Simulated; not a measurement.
## GaP (F-43m): stress along the axis against strain, fitted and tested on a withheld row

System: GaP (F-43m), 1 P and 1 Ga in the cell. From the study “GaP (F-43m): modes against uniaxial strain along [110]”.

Method: DFT PBE, scalar-relativistic, plane waves, PAW; PAW set soft_1. Settings shared by all rows: cutoff 420 eV. Only the zone centre was solved, so an instability at another wavevector cannot show here.

Stress is positive in compression; energies are extrapolated to zero smearing, and E0 is that at rest; the edges not held and the atoms are relaxed in each cell.

Results; the value marked ? is withheld:

```csv
strain (%),stress along the axis (GPa)
-4,5.77
-3,4.23
-2,2.76
-1,1.35
0,0.01
1,-1.28
2,-2.50
3,?
4,-4.75
```

Q: Choose a law, fit it, and give the withheld stress along the axis (strain = 3 %).

**Law.** Hooke's law makes the stress proportional to the strain at first, and higher-order elasticity bends the line, so a cubic is fitted; stress is positive in compression. In symbols, σ = c0 + c1 x + c2 x² + c3 x³, x in %, with stress along the axis in GPa.

**Fit.** Least squares on 8 rows gives c0 = 0.0048918, c1 = -1.3145, c2 = 0.031504 and c3 = -2.5253e-5.

```csv
strain (%),computed,fit,computed − fit
-4,5.77,5.769,0.001
-3,4.23,4.233,-0.003
-2,2.76,2.760,0.000
-1,1.35,1.351,-0.001
0,0.01,0.005,0.005
1,-1.28,-1.278,-0.002
2,-2.50,-2.498,-0.002
4,-4.75,-4.751,0.001
```

The slope at zero strain gives a Young’s modulus of −100 c1 = 131 GPa along [110].

**Prediction.** At strain = 3 % the law predicts -3.656 GPa. The computed value is -3.65 GPa, within one unit of its last digit of the prediction. The row lies between fitted rows, so this is an interpolation. The miss is of the size of the rounding of the printed values.

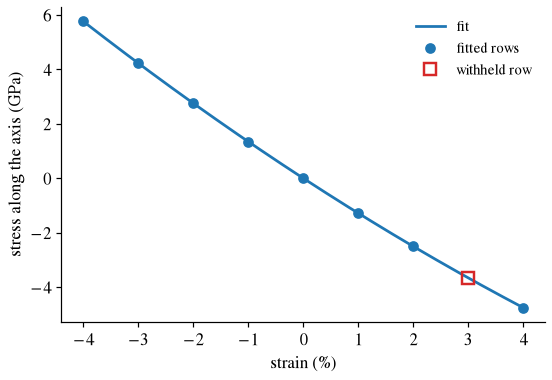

The rows, the fitted law and the withheld row.

Measured cost of this study's runs, whether or not they are used above (PBE, GaP, 2 atoms, cutoff 420 eV), all on 4 threads of Arm Neoverse V1, shared host:

| run | k-mesh | runs | wall time |
| --- | --- | --- | --- |
| cell relaxation | 8×8×8 | 1 | 2.5 s |
| cell relaxation | 12×12×12 | 9 | 2.8 to 25 s each |
| DFPT phonons | 12×12×12 | 9 | 30 to 34 s each |

[Logs are printed without paths, hosts, clocks, repeated set-up lines and the standing remarks that a program may print on its own settings, such as how far it seeks lower states.]

[Hosts, paths, dates, database ids (printed as entryN), source tags and the programs' standing remarks are cut or masked in the printed files.]
